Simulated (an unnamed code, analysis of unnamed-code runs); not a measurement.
# V_B in BN (P6_3/mmc), charge −1

Aim: the structure, spin and electronic states of V_B in BN (P6_3/mmc) with charge −1. The model is a cell of 216 host atoms with 1 B taken out.

Calculated with the unnamed code; plane-wave PAW DFT, PBEsol; relaxation and single points of a defect supercell at fixed charge in a uniform background.

## (1) The structure

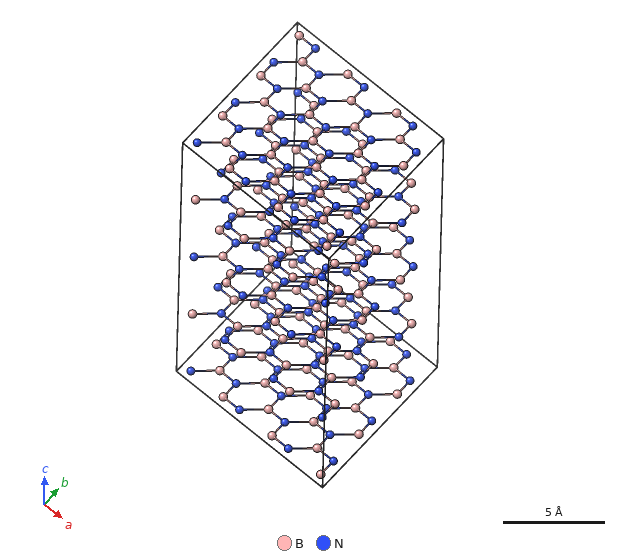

The cell as given, from a free direction (boron pink, nitrogen blue). Some periodic images of atoms are drawn too.

The cell holds 215 atoms: 107 B and 108 N. Cell: a = 13.011 Å, b = 13.011 Å, c = 13.322 Å, α = 90.0°, β = 90.0°, γ = 120.0°. It derives from BN (space group P6_3/mmc). Nearest the centre at fractional (0.556, 0.556, 0.375): N177 at 1.45 Å, N131 at 1.45 Å, N106 at 1.45 Å, B171 at 2.50 Å, B124 at 2.50 Å, B196 at 2.50 Å, B195 at 2.50 Å, B101 at 2.50 Å. The cell carries charge −1.

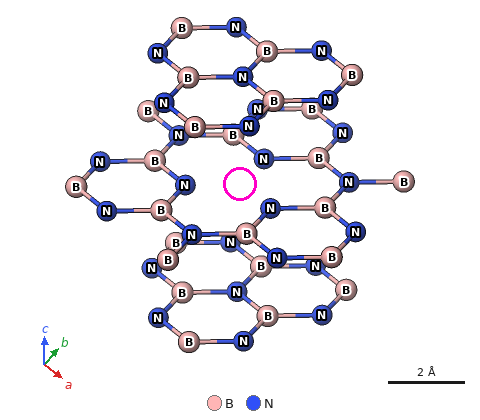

The atoms within 5 Å of the centre. A ring marks the centre wherever it is empty.

The host's dielectric constants go in as inputs: (4.79, 4.79, 2.73) for the electrons alone, (6.56, 6.56, 3.17) with the ions, from a response run on this crystal (DFPT, PBEsol) at that run's own cell.

The cell's shortest repeat is 13.0 Å.

The total moment is held at 2 μB.

## (2) Geometry, PBEsol

Random displacements of about 0.05 Å break the site symmetry at the start, so that the relaxation can reach a distorted minimum if there is one. Forces are taken at the zone centre alone. The cell holds 1 electron more than the neutral one, with a uniform background that keeps it neutral on the whole. The moment is locked at 2 μB to get this spin state; other moments, where tried, are runs of their own.

Input file qm1_M2.relax_smeared/input.yaml:

```yaml
crystal:
  lattice:
    - [3.756, 2.168528, 0.0]
    - [-3.756, 2.168528, 0.0]
    - [0.0, 0.0, 6.661]
  atoms:
    - { symbol: B, position: [0.0, 0.66666667, 0.25] }
    - { symbol: B, position: [0.33333333, 0.33333333, 0.25] }
    - { symbol: B, position: [0.66666667, 0.0, 0.25] }
    - { symbol: B, position: [0.0, 0.33333333, 0.75] }
    - { symbol: B, position: [0.33333333, 0.0, 0.75] }
    - { symbol: B, position: [0.66666667, 0.66666667, 0.75] }
    - { symbol: "N", position: [0.0, 0.33333333, 0.25] }
    - { symbol: "N", position: [0.33333333, 0.0, 0.25] }
    - { symbol: "N", position: [0.66666667, 0.66666667, 0.25] }
    - { symbol: "N", position: [0.0, 0.66666667, 0.75] }
    - { symbol: "N", position: [0.33333333, 0.33333333, 0.75] }
    - { symbol: "N", position: [0.66666667, 0.0, 0.75] }
  supercell: [3, 3, 2]
  defects: [{ vacancy: 101 }]
total_charge: -1
basis:
  ecutwfc: 420
  xc_grid: 2
hamiltonian:
  xc: pbesol
kpoints:
  mp_grid: { grid: [1, 1, 1] }
magnetization:
  spin_polarized: true
  initial_magnetization: 2
  spin_locking: { lock_magnetization: hard }
scf:
  occupations: { method: fermi_dirac, width: 0.01 }
  max_iter: 60
output:
  forces: true
  charged_corrections: { epsilon: [4.79, 4.79, 2.73], static_epsilon: [6.56, 6.56, 3.17] }
relax:
  f_tol: 0.01
  max_steps: 80
  random_displacement: { amplitude: 0.05, seed: 7 }
checkpoint:
  write: "../qm1_M2.relax_smeared.run"
  compress: false
  write_wavefunctions: true
  write_every: 100000
```

Started as:

```bash
> dft run input.yaml --threads 4 --pin off --max-ram 18841MiB --backend cpu --events-out ev --progress --plain --runs-dir out
```

Numbers of over 12 decimals in the logs are rounded to 6 here.

Output:

```text
[... repeated set-up lines and file paths are left out, and long positions are rounded to six places ...]
Engine: dft, aarch64-unknown-linux-gnu
Pseudopotentials: kind: paw
Pseudopotential: B, paw, valence charge 3, recommended cutoff 420 eV (normal), B.paw
Pseudopotential: N, paw, valence charge 5, recommended cutoff 420 eV (normal), N.paw
Functional definition: PBEsol
  exchange = pbesol_x
  correlation = pbesol_c
Crystal: 215 atoms, lattice volume = 1953.136 Å³
Basis set: ecut = 420 eV, 38193 PW (Γ), exchange–correlation on 180×180×180 points (8 copies of the dense FFT grid, shifted against one another)
Bands: 647, of which v1, the nominal top of the filled ones, is band 431 counted from 1 (430 counted from 0)
Symmetry: 1 space group operations
k-points: 1
Non-local potential: B, projectors of the file, l = 0: 2, l = 1: 2, l = 2: 1
Non-local potential: N, projectors of the file, l = 0: 2, l = 1: 2, l = 2: 1
PAW form: soft (Blöchl's): semilocal exchange-correlation on the pseudo side does not see the compensation charge
PAW frozen core: B, regenerated for the run's functional, and the local potential with it (the file was generated under x = pbe(κ = 0.804, μ = 0.219515), c = pbe(β = 0.066725))
PAW frozen core: N, regenerated for the run's functional, and the local potential with it (the file was generated under x = pbe(κ = 0.804, μ = 0.219515), c = pbe(β = 0.066725))
PAW one-centre angular grid: B, 110 points (default); XC on 64 Gauss nodes
PAW one-centre angular grid: N, 110 points (default); XC on 64 Gauss nodes
Starting moments: Σ|m| = 2 μB on 215 of 215 sites
Initial wavefunctions: pseudopotential atomic-orbital guess
Functional: x = pbesol(κ = 0.804, μ = 0.123457), c = pbesol(β = 0.046)
SCF iter   1: F=—  HF=-57603.613110 eV  |F-HF|=—  |Δ(HF+E_count)|=         —  Δρ=7.09e-2 (↑7.05e-2 ↓7.09e-2)  dr2=3.77e2  dr2_m=1.29e0  M=2.000 μB ∫|m|=2.043 μB  β_m=0.30  ethr=3.10e-3  ⟨swp⟩=7.0  Hψ=5956  notcnv=0  defer=197
preconditioner: auto → Resta (q_TF=auto, 2.381 Å⁻¹)  ε∞=3.2  [insulator: Δε(μ)=0.640 eV  Ē_g=16.687 eV  σ=0.010 eV  W_gap=1.00  n_scr=406 (ndim 8)  ℏωp=24.7 eV  f_vac=0.000  D(μ)=0.00/eV (n_scr^D=0)  ε∞_Penn≈3.2]
spin=Collinear: Resta preconditioning applied to the charge; magnetization (m = ρ↑ − ρ↓) channel mixes plain (no charge-response kernel on spin).
SCF iter   2: F=—  HF=-57515.640164 eV  |F-HF|=—  |Δ(HF+E_count)|=    8.80e1  Δρ=4.14e-2 (↑4.11e-2 ↓4.14e-2)  dr2=1.26e2  dr2_m=6.54e-1  M=2.000 μB ∫|m|=2.041 μB  β_m=0.48  ethr=3.10e-3  ⟨swp⟩=2.0  Hψ=2366  notcnv=0  defer=418
SCF iter   3: F=—  HF=-57471.619845 eV  |F-HF|=—  |Δ(HF+E_count)|=    4.40e1  Δρ=1.28e-2 (↑1.27e-2 ↓1.28e-2)  dr2=1.06e1  dr2_m=7.39e-2  M=2.000 μB ∫|m|=2.111 μB  β_m=0.63  ethr=3.10e-3  ⟨swp⟩=2.0  Hψ=1752  notcnv=0  defer=418
SCF iter   4: F=—  HF=-57468.020395 eV  |F-HF|=—  |Δ(HF+E_count)|=    3.60e0  Δρ=1.91e-3 (↑1.90e-3 ↓1.91e-3)  dr2=2.73e-1  dr2_m=1.23e-3  M=2.000 μB ∫|m|=2.180 μB  β_m=0.82  ethr=1.23e-3  ⟨swp⟩=3.0  Hψ=2362  notcnv=0  defer=422
SCF iter   5: F=—  HF=-57468.173386 eV  |F-HF|=—  |Δ(HF+E_count)|=   1.53e-1  Δρ=9.12e-4 (↑7.96e-4 ↓9.12e-4)  dr2=5.32e-2  dr2_m=4.25e-4  M=2.000 μB ∫|m|=2.202 μB  β_m=0.77  ethr=3.17e-5  ⟨swp⟩=2.5  Hψ=1567  notcnv=0  defer=422
SCF iter   6: F=—  HF=-57468.181539 eV  |F-HF|=—  |Δ(HF+E_count)|=   8.15e-3  Δρ=4.67e-4 (↑3.56e-4 ↓4.67e-4)  dr2=1.27e-2  dr2_m=1.98e-4  M=2.000 μB ∫|m|=2.206 μB  β_m=0.67  ethr=6.17e-6  ⟨swp⟩=3.0  Hψ=1745  notcnv=0  defer=422
SCF iter   7: F=—  HF=-57468.181697 eV  |F-HF|=—  |Δ(HF+E_count)|=   1.58e-4  Δρ=1.23e-4 (↑1.18e-4 ↓1.23e-4)  dr2=8.79e-4  dr2_m=4.05e-6  M=2.000 μB ∫|m|=2.206 μB  β_m=0.67  ethr=1.47e-6  ⟨swp⟩=3.0  Hψ=1836  notcnv=0  defer=422
SCF iter   8: F=—  HF=-57468.182387 eV  |F-HF|=—  |Δ(HF+E_count)|=   6.90e-4  Δρ=4.50e-5 (↑4.17e-5 ↓4.50e-5)  dr2=1.16e-4  dr2_m=7.84e-7  M=2.000 μB ∫|m|=2.207 μB  β_m=0.71  ethr=1.02e-7  ⟨swp⟩=2.0  Hψ=1895  notcnv=0  defer=422
SCF iter   9: F=—  HF=-57468.182555 eV  |F-HF|=—  |Δ(HF+E_count)|=   1.69e-4  Δρ=1.25e-5 (↑1.20e-5 ↓1.25e-5)  dr2=9.94e-6  dr2_m=4.42e-8  M=2.000 μB ∫|m|=2.207 μB  β_m=0.74  ethr=1.34e-8  ⟨swp⟩=2.0  Hψ=1734  notcnv=0  defer=422
SCF iter  10: F=-57468.182574 eV  HF=-57468.182574 eV  |F-HF|=1.53e-7  |Δ(HF+E_count)|=   1.87e-5  Δρ=3.89e-6 (↑3.50e-6 ↓3.89e-6)  dr2=9.91e-7  dr2_m=1.19e-8  M=2.000 μB ∫|m|=2.207 μB  ethr=2.90e-10  ⟨swp⟩=3.5  Hψ=3029  notcnv=0
SCF 1 converged in 10 iterations: F = -57468.182574 eV  dr2 = 9.91e-7
  greatest PAW one-centre occupation: 0.821 electrons in one spin orbital (limit 2), on the N atom at site 176 (counted from 0), in its partial waves of l = 0
relax step   1: F+E_penalty+E_count = -57468.18257410 eV  Δ(F+E_penalty+E_count) = +0.000e0 eV  max|allowed force component| = 5.143e0 eV/Å  Δτ_max = 0.0000 Å  (10 SCF iters, dr2 threshold 2.50e-6 eV, accepted)
[... the SCF cycles and remarks between the steps are left out from here to the last step ...]
relax step   2: F+E_penalty+E_count = -57476.49146588 eV  Δ(F+E_penalty+E_count) = -8.309e0 eV  max|allowed force component| = 2.205e0 eV/Å  Δτ_max = 0.1268 Å  (7 SCF iters, dr2 threshold 1.00e-4 eV, accepted)
relax step   3: F+E_penalty+E_count = -57479.16337762 eV  Δ(F+E_penalty+E_count) = -2.672e0 eV  max|allowed force component| = 9.193e-2 eV/Å  Δτ_max = 0.0673 Å  (6 SCF iters, dr2 threshold 1.00e-4 eV, accepted)
relax step   4: F+E_penalty+E_count = -57479.16282909 eV  Δ(F+E_penalty+E_count) = +5.485e-4 eV  max|allowed force component| = 4.563e-2 eV/Å  Δτ_max = 0.0721 Å  (7 SCF iters, dr2 threshold 5.28e-7 eV, rejected (line search))
relax step   5: F+E_penalty+E_count = -57479.16643382 eV  Δ(F+E_penalty+E_count) = -3.056e-3 eV  max|allowed force component| = 9.577e-3 eV/Å  Δτ_max = 0.0133 Å  (8 SCF iters, accepted)
SCF iter   1: F=—  HF=-57479.189836 eV  |F-HF|=—  |Δ(HF+E_count)|=         —  Δρ=1.03e-3 (↑1.02e-3 ↓1.03e-3)  dr2=8.22e-2  dr2_m=3.29e-4  M=2.000 μB ∫|m|=2.225 μB  β_m=0.30  ethr=6.15e-5  ⟨swp⟩=5.0  Hψ=3808  notcnv=0  defer=414
SCF iter   2: F=—  HF=-57479.175004 eV  |F-HF|=—  |Δ(HF+E_count)|=   1.48e-2  Δρ=6.92e-4 (↑6.90e-4 ↓6.92e-4)  dr2=3.14e-2  dr2_m=1.79e-4  M=2.000 μB ∫|m|=2.225 μB  β_m=0.56  ethr=9.54e-6  ⟨swp⟩=1.5  Hψ=1491  notcnv=0  defer=414
SCF iter   3: F=—  HF=-57479.166604 eV  |F-HF|=—  |Δ(HF+E_count)|=   8.40e-3  Δρ=9.82e-5 (↑9.48e-5 ↓9.82e-5)  dr2=9.56e-4  dr2_m=1.03e-5  M=2.000 μB ∫|m|=2.224 μB  β_m=0.78  ethr=3.65e-6  ⟨swp⟩=2.0  Hψ=1544  notcnv=0  defer=414
SCF iter   4: F=—  HF=-57479.166391 eV  |F-HF|=—  |Δ(HF+E_count)|=   2.13e-4  Δρ=2.92e-5 (↑2.45e-5 ↓2.92e-5)  dr2=7.44e-5  dr2_m=6.61e-7  M=2.000 μB ∫|m|=2.224 μB  β_m=0.77  ethr=1.11e-7  ⟨swp⟩=2.0  Hψ=1531  notcnv=0  defer=414
SCF iter   5: F=—  HF=-57479.166576 eV  |F-HF|=—  |Δ(HF+E_count)|=   1.85e-4  Δρ=2.08e-5 (↑1.40e-5 ↓2.08e-5)  dr2=2.88e-5  dr2_m=5.42e-7  M=2.000 μB ∫|m|=2.224 μB  β_m=0.69  ethr=8.63e-9  ⟨swp⟩=2.5  Hψ=1942  notcnv=0  defer=414
SCF iter   6: F=—  HF=-57479.166571 eV  |F-HF|=—  |Δ(HF+E_count)|=   4.67e-6  Δρ=7.65e-6 (↑6.03e-6 ↓7.65e-6)  dr2=3.78e-6  dr2_m=6.03e-8  M=2.000 μB ∫|m|=2.224 μB  β_m=0.74  ethr=3.34e-9  ⟨swp⟩=2.5  Hψ=1853  notcnv=0  defer=414
SCF iter   7: F=—  HF=-57479.166571 eV  |F-HF|=—  |Δ(HF+E_count)|=   1.76e-7  Δρ=3.20e-6 (↑2.96e-6 ↓3.20e-6)  dr2=6.68e-7  dr2_m=4.80e-9  M=2.000 μB ∫|m|=2.224 μB  β_m=0.68  ethr=4.38e-10  ⟨swp⟩=2.5  Hψ=1643  notcnv=0  defer=414
SCF iter   8: F=-57479.166571 eV  HF=-57479.166571 eV  |F-HF|=1.88e-8  |Δ(HF+E_count)|=   1.58e-8  Δρ=5.44e-7 (↑5.26e-7 ↓5.44e-7)  dr2=2.16e-8  dr2_m=2.59e-10  M=2.000 μB ∫|m|=2.224 μB  ethr=1.16e-11  ⟨swp⟩=2.0  Hψ=3898  notcnv=0
SCF 6 converged in 8 iterations: F = -57479.166571 eV  dr2 = 2.16e-8
relax step   6: F+E_penalty+E_count = -57479.16657116 eV  Δ(F+E_penalty+E_count) = -1.373e-4 eV  max|allowed force component| = 8.857e-3 eV/Å  Δτ_max = 0.0107 Å  (8 SCF iters, accepted)
NSCF: frozen V_eff on 1 k-points
the band table was solved once a step of the walk had ended and its energy, with any forces and stress, was formed, with the checks that follow a solve (5671 applications of the Hamiltonian). They found nothing against the state; [...]
SCF converged after 8 iterations
Stability checked in part: among states of this total moment the steps that led to this state did not find it unstable. No probe was made; neither looks for a lower state of another moment (fixed_total_moment; see scf.lower_state_search)
Magnetization: 2.0000 μB (432.0000 up, 430.0000 down)
Absolute magnetization: 2.2271 μB (∫|ρ↑−ρ↓|, with the PAW one-centre terms)
Spin contamination: 0.0086 ħ² per cell (⟨S²⟩ above its minimum at these occupations)
Per-site moments (μB) at R_I (Å): [(-3.984929543014474e-6, 0.596089), (-9.299107551779015e-6, 0.595919), (-3.985312997332022e-6, 0.596091), [... 212 left out ...]
Free energy (F): -57479.166571 eV
Harris-Foulkes:  -57479.166571 eV  (|F-HF|=1.88e-8)
Internal energy: -57479.166571 eV  (E = F + TS)
E sigma→0 (E₀):  -57479.166571 eV
Fermi energy:    6.049225 (↑ 7.039254, ↓ 5.983745) eV
--- Per-component energies (eV) ---
  E_band       = -2167.905687
  E_kinetic    = 19701.140138
  E_local      = -37501.602452  (includes V_loc(G=0)·N_el)
  E_nonlocal   = 6257.156158
  E_hartree    = 12051.032684
  E_xc         = -9826.984233
  E_vxc        = -12247.894744  (∫ρ·V_xc dr)
  E_paw        = -21409.047723  (= ΣΔE_a)
  E_vpaw       = -2478.782167  (= ΣTr[D̂ρ^β])
  E_aug_tail   = 0.010657  (compensation charges beyond the density's cutoff)
  E_ewald      = -26755.480543
  E_core_change = 4.608743  (= ΣΔE_core)
  E_smearing   = -0.000000  (= −TS)
  E_closure    = 0.000000  (closes the sum)
  E_deformation_potential = -13.502511  (in the stress; not in F)
  Σ components = -57479.166571   (vs F -57479.166571, Δ=0.00e0)
--- Forces (eV/Å), atoms counted from 1 ---
  atom   1  B     -0.00039617    -0.00079714    -0.00047832
  atom   2  B     -0.00036488    -0.00028647     0.00025709
  [... 97 atoms left out ...]
  atom 100  B      0.00181217     0.00207584     0.00483789
  atom 101  B     -0.00183632     0.00238634    -0.00200277
  [... 3 atoms left out ...]
  atom 105  N     -0.00354143    -0.00202307    -0.00154348
  atom 106  N     -0.00003138    -0.00402780    -0.00204484
  [... 17 atoms left out ...]
  atom 124  B      0.00275312     0.00572070     0.00232725
  [... 6 atoms left out ...]
  atom 131  N      0.00206390    -0.00188389    -0.00260448
  [... 39 atoms left out ...]
  atom 171  B     -0.00302481     0.00364449    -0.00102024
  [... 5 atoms left out ...]
  atom 177  N      0.00109590    -0.00109895    -0.00060604
  [... 17 atoms left out ...]
  atom 195  B     -0.00285447    -0.00407011     0.00100724
  atom 196  B      0.00070685    -0.00233512    -0.00268315
  [... 19 atoms left out ...]
  max |Σ_I F_I| component: 8.56e-5 eV/Å
--- Charged-cell corrections in eV (Makov–Payne, q = -1.000 e, ε = [6.560, 6.560, 3.170]) ---
  F (periodic)     = -57479.166571  (uncorrected; the corrections below are reported, never added to it)
  E_corr1          = +0.295126  (monopole, q²α_M/2ε̄L, of the cell on which ε is isotropic)
  F Makov-Payne    = -57478.871445  (F + E_corr1; no measured alignment; for a localised charge, not one spread in a band: unchecked)
  no potential alignment in this run, which stands beside a crystal: run the host's input off dft write-host-input, and read the two finished runs by dft place-levels (neither reads a slab, a wire or a sheet, whose cell leaves a vacuum)
--- Band table (eV) ---
  k-point 0 ↑: bands = ["-13.3134", "-13.1046", "-13.0771", "-12.7282", [... 639 left out ...] "16.1750", "16.1750", "16.1851", "16.2027"]
  k-point 0 ↓: bands = ["-13.3133", "-13.1047", "-13.0758", "-12.7148", [... 639 left out ...] "16.1761", "16.1761", "16.1861", "16.2042"]
--- Relaxed structure (6 steps of the walk, 5 accepted, 0 SCFs on fresh bases) ---
  F+E_penalty+E_count = -57479.16657116 eV   max|allowed force component| = 8.857e-3 eV/Å
  atoms:
    - { symbol: B, position: [0.000318, 0.222351, 0.125530] }
    - { symbol: B, position: [0.111497, 0.111312, 0.125647] }
    [... 97 atoms left out ...]
    - { symbol: B, position: [0.335336, 0.445681, 0.375251] }
    - { symbol: B, position: [0.445877, 0.335134, 0.375338] }
    [... 3 atoms left out ...]
    - { symbol: N, position: [0.332509, 0.555547, 0.375241] }
    - { symbol: N, position: [0.439535, 0.439335, 0.375328] }
    [... 17 atoms left out ...]
    - { symbol: B, position: [0.445181, 0.665416, 0.375281] }
    [... 6 atoms left out ...]
    - { symbol: N, position: [0.555748, 0.671813, 0.375376] }
    [... 39 atoms left out ...]
    - { symbol: B, position: [0.665612, 0.444991, 0.375335] }
    [... 5 atoms left out ...]
    - { symbol: N, position: [0.671984, 0.555548, 0.375359] }
    [... 17 atoms left out ...]
    - { symbol: B, position: [0.666312, 0.775982, 0.375324] }
    - { symbol: B, position: [0.776166, 0.666102, 0.375326] }
    [... 19 atoms left out ...]
```

Wall time 8 min (4 threads of Arm Neoverse V2, shared host); peak memory 6.7 GiB; 32 min of CPU time.

Step by step:

```
step  energy less that of the first step (eV)  largest force component (eV/Å)
   1                                   0.0000                          5.1430
   2                                  -8.3089                          2.2054
   3                                 -10.9808                          0.0919
   4                                 -10.9803                          0.0456
   5                                 -10.9839                          0.0096
   6                                 -10.9840                          0.0089
```

Relaxation step 4 was tried and not accepted.

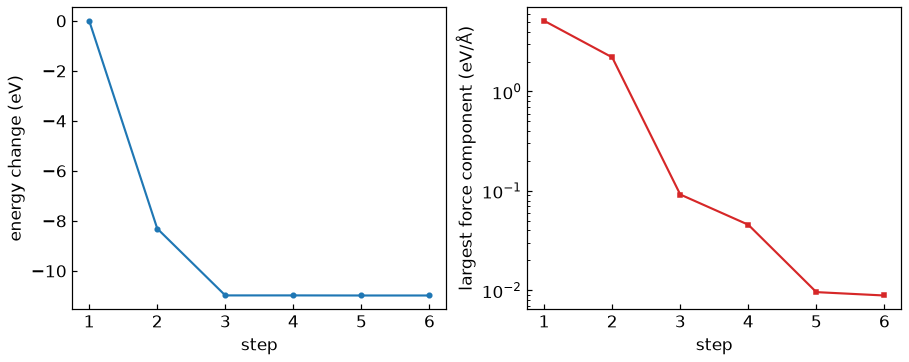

Energy and largest force along the relaxation.

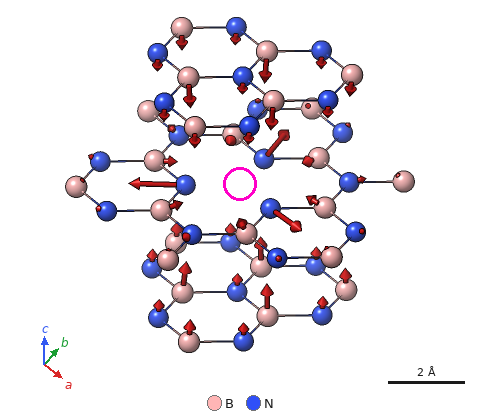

Displacements in the relaxation from the typed sites near the centre, exaggerated, the mean shift taken out; the longest in the cell stands for 0.07 Å. A ring marks the centre wherever it is empty.

The atoms that moved most (Å, from the sites as typed, ahead of the random displacement, the mean shift of all atoms taken out):

```
atom      dx      dy      dz  length
N106   0.000  -0.067   0.004   0.067
N177   0.058   0.033   0.004   0.067
N131  -0.058   0.033   0.004   0.067
B122   0.003  -0.002   0.038   0.038
B168  -0.003  -0.002   0.038   0.038
 B98   0.000   0.003   0.038   0.038
B180  -0.003  -0.002  -0.037   0.038
B109   0.000   0.003  -0.037   0.037
```

The largest force component ends at 0.0089 eV/Å, within the tolerance of 0.01 eV/Å. The energy fell by 10.98 eV, counted from the randomly displaced start.

The atoms nearest to the centre after the run:

```
atom  distance (Å)
N106         1.511
N131         1.511
N177         1.515
B100         2.481
B124         2.482
B101         2.484
B195         2.484
B196         2.486
B171         2.486
```

(Part 1 of 2 ends here.)

[Logs are printed without paths, hosts, clocks, repeated set-up lines and the standing remarks that a program may print on its own settings, such as how far it seeks lower states.]

[Hosts, paths, dates, database ids (printed as entryN), source tags and the programs' standing remarks are cut or masked in the printed files.]

[A defect's name tells the site on which it was built; relaxed atoms can leave that site.]

[For some hosts the program warned that the k-mesh of the response run may be too coarse for force constants and the static dielectric constant; such warnings are not shown here.]
